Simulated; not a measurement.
**Single-point calculation of Ba₂LaTaO₆**

System: Ba₂LaTaO₆ (C2/m, 10 atoms in the cell).
Method: DFT, PBE, plane waves, PAW, Ueff = 7 eV on O p, no spin polarisation.

The structure derives from a Materials Project entry. Figures and captions count atoms from 1; the log counts them from 0 in places.

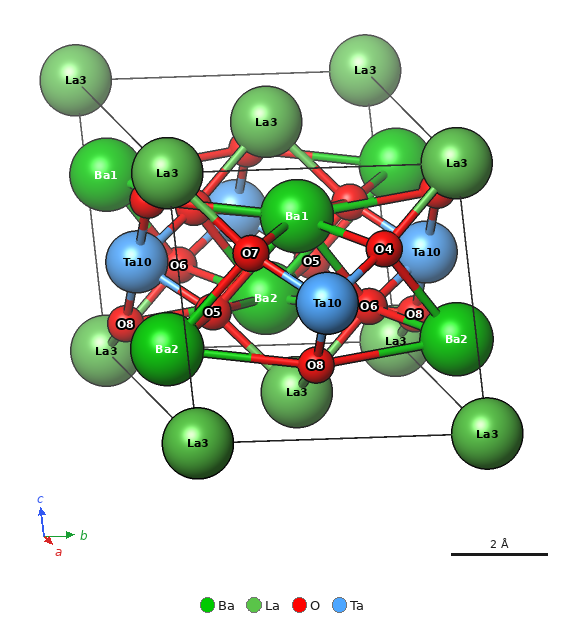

Fig. 1: The structure (ball-and-stick view of the cell 2 times as large as that of the calculation, set on its symmetry axes, seen slightly off an axis; atoms are numbered from 1 in the order of the input). An atom can appear more than once, as a periodic image.

## Results in brief

```csv
quantity,value
outcome,converged
space group (tolerance 0.01 Å),C2/m (12)
electrons treated,80
free energy,−31487.0146 eV
Fermi energy,7.273 eV
gap on the k-point mesh,4.82 eV
pressure,0.00 GPa
largest force (length of the vector),under 0.001 eV/Å
hardware,"8 threads of Arm Neoverse N1, 24 GiB of memory available, shared host"
wall time,6.3 s (CPU time 44 s)
peak memory,1 GiB
```

Settings chosen away from the usual ones: scf.convergence.dr2_threshold set to 1e-08; scf.occupations.width removed; scf.occupations.method set to tetrahedron_uncorrected (from gaussian). Warnings of the run: the SCF threshold is looser than advised for the printed stress. Spin–orbit coupling is left out, which matters for Ta.

## The input
```yaml
crystal:
  lattice:
    - [5.2839261776, -3.0696385802, 0.015358958]
    - [5.2839261776, 3.0696385802, 0.015358958]
    - [-3.5489837262, 0.0, 5.0725894758]
  atoms:
    - { symbol: Ba, position: [0.2471269597, 0.2471269597, 0.7359110155] }
    - { symbol: Ba, position: [0.7528730403, 0.7528730403, 0.2640889845] }
    - { symbol: La, position: [0.0, 0.0, 0.0] }
    - { symbol: O, position: [0.2236869194, 0.6841598569, 0.6772424517] }
    - { symbol: O, position: [0.3158401431, 0.7763130806, 0.3227575483] }
    - { symbol: O, position: [0.7763130806, 0.3158401431, 0.3227575483] }
    - { symbol: O, position: [0.6841598569, 0.2236869194, 0.6772424517] }
    - { symbol: O, position: [0.2762461585, 0.2762461585, 0.1946681907] }
    - { symbol: O, position: [0.7237538415, 0.7237538415, 0.8053318093] }
    - { symbol: Ta, position: [0.5, 0.5, 0.5] }
basis:
  ecutwfc: 420
kpoints:
  mp_grid: { grid: [4, 4, 4] }
hamiltonian:
  xc: pbe
  hubbard: { sites: [{ species: O, l: p, u_eff: 7.0 }] }
scf:
  occupations: { method: tetrahedron_uncorrected }
  convergence: { dr2_threshold: 1.0e-08 }
output:
  forces: true
  eigenvalues: true
  stress: true
```

Launched with:
```bash
dft run input.yaml --threads 8 --pin off --max-ram 14336MiB --backend cpu --events-out ev --progress --plain --runs-dir out
```

## What the program printed
```
Warning: output.stress: scf.convergence.dr2_threshold = 1e-8 eV is looser than the 1e-9 eV advised for a printed stress (1e-10 eV for each atom of the cell: 10). What an SCF threshold leaves in a stress goes as its square root, and in the free energy as the threshold itself, and one threshold admits the most on a small cell: of the crystals measured, under no hybrid functional and no lock of the moments, on runs that ended without the residual-converged pass, on stresses that held no estimate of that error, the worst erred by over 100 MPa in a component at 1e-7 eV an atom and by under 5 at 1e-10. Set scf.convergence.dr2_threshold to 1e-9 eV or tighter. The threshold is an SCF's pass mark: one that does not reach it within its budget of iterations ends unconverged, or closes short of it on a stop that the run arms, and scf.convergence.dr2_threshold's page says what that costs each kind of run
Ba: projections on atomic orbitals take those of the free atom [Kr 4d10] 5s2 5p6 6s2, of charge +0.00 (hamiltonian.pseudopotentials.projection_atoms); the dataset's partial waves leave at most 9.7e-6 of an orbital's norm unspanned inside its sphere
La: projections on atomic orbitals take those of the free atom [Kr 4d10] 4f0 5s2 5p6 5d1 6s2, of charge +0.00 (hamiltonian.pseudopotentials.projection_atoms); the dataset's partial waves leave at most 1.9e-5 of an orbital's norm unspanned inside its sphere
O: projections on atomic orbitals take those of the free atom [He] 2s2 2p4, of charge +0.00 (hamiltonian.pseudopotentials.projection_atoms); the dataset's partial waves leave at most 1.9e-8 of an orbital's norm unspanned inside its sphere
Ta: projections on atomic orbitals take those of the free atom [Kr 4d10 4f14] 5s2 5p6 5d3 6s2, of charge +0.00 (hamiltonian.pseudopotentials.projection_atoms); the dataset's partial waves leave at most 6.0e-5 of an orbital's norm unspanned inside its sphere
band count auto-derived: 51 (N_el = 80.0; filled up to band 40; 50 by the electrons, moments and atoms)
Engine: dft, aarch64-unknown-linux-gnu
Pseudopotentials: kind: paw
Pseudopotential: Ba, paw, valence charge 10, recommended cutoff 420 eV (normal), Ba.paw
Pseudopotential: La, paw, valence charge 11, recommended cutoff 420 eV (normal), La.paw
Pseudopotential: O, paw, valence charge 6, recommended cutoff 420 eV (normal), O.paw
Pseudopotential: Ta, paw, valence charge 13, recommended cutoff 420 eV (normal), Ta.paw
Functional definition: PBE
  parameter kappa = 0.804
  parameter beta = 0.06672455060314922
  exchange = pbe_x(kappa = kappa, mu = beta*pi^2/3)
  correlation = pbe_c(beta = beta)
Crystal: 10 atoms, lattice volume = 164.887 Å³
Basis set: ecut = 420 eV, 3205 PW (Γ), exchange–correlation on 90×90×90 points (8 copies of the dense FFT grid, shifted against one another)
Bands: 51, of which v1, the nominal top of the filled ones, is band 40 counted from 1 (39 counted from 0)
Symmetry: 4 space group operations
Space group: C2/m (ITA 12), of the structure as read, at distance tolerance 5.5e-5 Å
k-points: 24 of 64
Non-local potential: Ba, projectors of the file, l = 0: 3, l = 1: 2, l = 2: 2, l = 3: 2
Non-local potential: La, projectors of the file, l = 0: 3, l = 1: 2, l = 2: 2, l = 3: 3
Non-local potential: O, projectors of the file, l = 0: 2, l = 1: 2, l = 2: 1
Non-local potential: Ta, projectors of the file, l = 0: 3, l = 1: 2, l = 2: 2, l = 3: 1
PAW form: soft (Blöchl's): semilocal exchange-correlation on the pseudo side does not see the compensation charge
PAW one-centre angular grid: Ba, 194 points (default); XC on 64 Gauss nodes
PAW one-centre angular grid: La, 590 points (default); XC on 64 Gauss nodes
PAW one-centre angular grid: O, 110 points (default); XC on 64 Gauss nodes
PAW one-centre angular grid: Ta, 590 points (default); XC on 64 Gauss nodes
Initial density: superposition of atomic densities (chi_scale 0.1, normalization cell, long waves of neutral atoms under a Hubbard term (reshape's long-wave potential 0.01 eV rms, cloud 2.81 Å wide))
Initial wavefunctions: pseudopotential atomic-orbital guess
Functional: x = pbe(κ = 0.804, μ = 0.2195149727645171), c = pbe(β = 0.06672455060314922)
SCF iter   1: F=—  HF=-31483.971578 eV  |F-HF|=—  |Δ(HF+E_count)|=         —  Δρ=5.20e-2  dr2=9.29e0  ethr=3.10e-3  ⟨swp⟩=8.2  Hψ=5279  notcnv=0
preconditioner: auto → Resta (q_TF=auto, 2.418 Å⁻¹)  ε∞=5.4  [insulator: Δε(μ)=3.670 eV  Ē_g=11.216 eV  n_scr=50 (ndim 8)  ℏωp=23.5 eV  f_vac=0.000  ε∞_Penn≈5.4]
SCF iter   2: F=—  HF=-31485.909576 eV  |F-HF|=—  |Δ(HF+E_count)|=    1.94e0  Δρ=3.12e-2  dr2=2.48e0  ethr=3.10e-3  ⟨swp⟩=4.9  Hψ=2455  notcnv=0  defer=91
SCF iter   3: F=—  HF=-31487.144233 eV  |F-HF|=—  |Δ(HF+E_count)|=    1.23e0  Δρ=2.63e-2  dr2=7.27e-1  ethr=3.09e-3  ⟨swp⟩=6.1  Hψ=3482  notcnv=0  defer=99
SCF iter   4: F=—  HF=-31486.988173 eV  |F-HF|=—  |Δ(HF+E_count)|=   1.56e-1  Δρ=5.03e-3  dr2=4.11e-2  ethr=9.09e-4  ⟨swp⟩=4.9  Hψ=2601  notcnv=0  defer=94
SCF iter   5: F=—  HF=-31487.009922 eV  |F-HF|=—  |Δ(HF+E_count)|=   2.17e-2  Δρ=1.47e-3  dr2=3.81e-3  ethr=5.14e-5  ⟨swp⟩=4.6  Hψ=2510  notcnv=0  defer=101
SCF iter   6: F=—  HF=-31487.014241 eV  |F-HF|=—  |Δ(HF+E_count)|=   4.32e-3  Δρ=3.63e-4  dr2=2.44e-4  ethr=4.76e-6  ⟨swp⟩=4.2  Hψ=2339  notcnv=0  defer=100
SCF iter   7: F=—  HF=-31487.014443 eV  |F-HF|=—  |Δ(HF+E_count)|=   2.02e-4  Δρ=2.87e-4  dr2=1.06e-4  ethr=3.05e-7  ⟨swp⟩=5.2  Hψ=2503  notcnv=0  defer=107
SCF iter   8: F=—  HF=-31487.014427 eV  |F-HF|=—  |Δ(HF+E_count)|=   1.64e-5  Δρ=4.08e-5  dr2=3.22e-6  ethr=1.33e-7  ⟨swp⟩=4.0  Hψ=2315  notcnv=0  defer=106
SCF iter   9: F=—  HF=-31487.014571 eV  |F-HF|=—  |Δ(HF+E_count)|=   1.44e-4  Δρ=1.21e-5  dr2=3.13e-7  ethr=4.03e-9  ⟨swp⟩=4.5  Hψ=2396  notcnv=0  defer=104
SCF iter  10: F=—  HF=-31487.014571 eV  |F-HF|=—  |Δ(HF+E_count)|=   1.01e-7  Δρ=2.27e-6  dr2=1.43e-8  ethr=3.91e-10  ⟨swp⟩=5.0  Hψ=2478  notcnv=0  defer=106
SCF iter  11: F=-31487.014571 eV  HF=-31487.014571 eV  |F-HF|=6.91e-10  |Δ(HF+E_count)|=   9.21e-9  Δρ=7.59e-7  dr2=1.51e-9  ethr=1.25e-11  ⟨swp⟩=12.0  Hψ=5694  notcnv=0
SCF 1 converged in 11 iterations: F = -31487.014571 eV  dr2 = 1.51e-9
  greatest PAW one-centre occupation: 0.999 electrons in one spin orbital (limit 2), on the Ta atom at site 9 (counted from 0), in its partial waves of l = 0
```

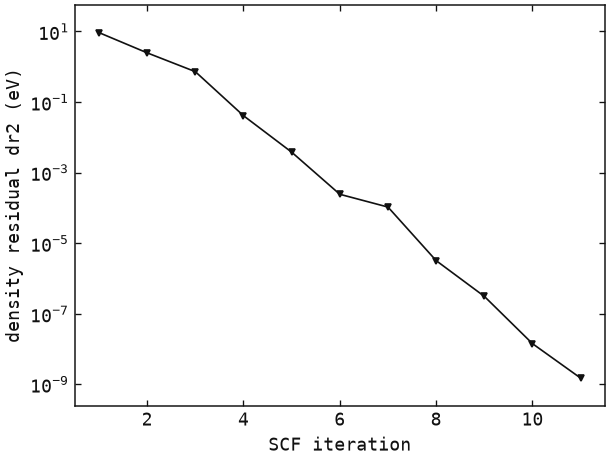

Fig. 2: Convergence of the self-consistent field: density residual dr2 against the SCF iteration. The residual falls at every step.

```
SCF converged after 11 iterations
Free energy (F): -31487.014571 eV
Harris-Foulkes:  -31487.014571 eV  (|F-HF|=6.91e-10)
Internal energy: -31487.014571 eV  (E = F + TS)
E sigma→0 (E₀):  -31487.014571 eV
Fermi energy:    7.273146 eV
--- Per-component energies (eV) ---
  E_band       = -295.558426
  E_kinetic    = 1955.370913
  E_local      = -3965.309415  (includes V_loc(G=0)·N_el)
  E_nonlocal   = 511.892273
  E_hartree    = 1472.716355
  E_xc         = -1142.996504
  E_vxc        = -1195.639742  (∫ρ·V_xc dr)
  E_hubbard    = 13.949042  (on-site DFT+U / exact-exchange correction)
  E_vhub       = -82.071816  (the Hubbard potential's part of the band-sum identity)
  E_paw        = -25215.427643  (= ΣΔE_a)
  E_vpaw       = -465.248178  (= ΣTr[D̂ρ^β])
  E_aug_tail   = 0.015201  (compensation charges beyond the density's cutoff)
  E_ewald      = -5117.224792
  E_smearing   = -0.000000  (= −TS)
  E_closure    = -0.000000  (closes the sum)
  Σ components = -31487.014571   (vs F -31487.014571, Δ=0.00e0)
--- Forces (eV/Å), atoms counted from 1 ---
  atom   1  Ba    -0.00024511     0.00000000    -0.00017350
  atom   2  Ba     0.00024511    -0.00000000     0.00017350
  atom   3  La     0.00000000     0.00000000    -0.00000000
  atom   4  O      0.00014521    -0.00011458    -0.00014869
  atom   5  O     -0.00014521    -0.00011458     0.00014869
  atom   6  O     -0.00014521     0.00011458     0.00014869
  atom   7  O      0.00014521     0.00011458    -0.00014869
  atom   8  O     -0.00005055    -0.00000000    -0.00012234
  atom   9  O      0.00005055     0.00000000     0.00012234
  atom  10  Ta     0.00000000     0.00000000     0.00000000
  max |Σ_I F_I| component: 2.71e-20 eV/Å
--- Stress (GPa, compression-positive) ---
        0.000533       0.000000       0.001304
        0.000000       0.005042      -0.000000
        0.001304      -0.000000       0.004801
  P = ⅓ Tr σ = 0.0035 GPa (0.035 kbar)
--- Band table (eV; the first three rows and the last of 24) ---
  k-point 0: bands = ["-59.3179", "-25.7160", "-25.7027", "-25.6835", "-21.4381", "-16.3621", "-16.2891", "-6.9054", "-6.7847", "-6.6755", "-6.6093", "-6.3319", "-6.2448", "-4.1644", "-4.1615", "-4.0708", "-2.0710", "-1.8393", "-1.7558", "-1.4981", "-1.4621", "-1.3837", "4.1645", "4.1689", "4.3306", "5.0872", "5.1020", "5.1049", "5.8893", "5.9526", "6.1684", "6.3745", "6.4068", "6.4754", "6.7844", "6.8976", "6.8977", "6.9672", "7.0369", "7.0453", "12.1228", "12.3106", "12.3541", "13.2642", "13.4366", "13.4648", "13.4650", "13.5033", "13.5269", "13.5359", "13.7285"]
  k-point 1: bands = ["-59.3166", "-25.7169", "-25.7031", "-25.6841", "-21.4380", "-16.3565", "-16.3024", "-7.2281", "-6.9860", "-6.8369", "-6.1951", "-6.0348", "-5.9910", "-4.2919", "-4.2780", "-4.2416", "-1.9563", "-1.7666", "-1.5718", "-1.5335", "-1.4690", "-1.3662", "4.4543", "4.4651", "4.6164", "4.7625", "5.0208", "5.0376", "5.5706", "5.7340", "5.7833", "6.1722", "6.2148", "6.4176", "6.7161", "6.7637", "6.8075", "6.8283", "6.9714", "7.1779", "12.3515", "12.4689", "12.5061", "13.2508", "13.4446", "13.4905", "13.5080", "13.5538", "13.5778", "13.5793", "14.1708"]
  k-point 2: bands = ["-59.3151", "-25.7177", "-25.7036", "-25.6844", "-21.4379", "-16.3464", "-16.3207", "-7.4124", "-7.1067", "-6.9132", "-5.9095", "-5.7964", "-5.7388", "-4.5711", "-4.4141", "-4.3676", "-1.8308", "-1.6919", "-1.5720", "-1.4953", "-1.3534", "-1.3267", "4.5119", "4.8168", "4.9163", "4.9532", "5.0421", "5.0816", "5.2381", "5.2820", "5.3954", "5.7849", "5.9748", "6.4057", "6.4480", "6.6399", "6.6707", "6.7889", "6.9697", "7.2731", "12.5689", "12.5846", "12.7723", "13.2403", "13.4495", "13.5301", "13.5650", "13.6520", "13.7747", "13.7992", "13.8909"]
  k-point 23: bands = ["-59.3152", "-25.7177", "-25.7035", "-25.6846", "-21.4380", "-16.3359", "-16.3313", "-7.4001", "-7.0284", "-7.0214", "-5.9413", "-5.8855", "-5.6556", "-4.6132", "-4.4307", "-4.3112", "-1.7918", "-1.6489", "-1.5638", "-1.4639", "-1.3260", "-1.2924", "4.5202", "4.7923", "4.7981", "4.9893", "5.1209", "5.1213", "5.1633", "5.1731", "5.4394", "5.8465", "5.9006", "6.3029", "6.4695", "6.5570", "6.7940", "6.8280", "6.9601", "7.0363", "12.5630", "12.7219", "12.8523", "13.2318", "13.4439", "13.5308", "13.5523", "13.6361", "13.7479", "13.8315", "13.8785"]
Occupation matrices written to [file]
```
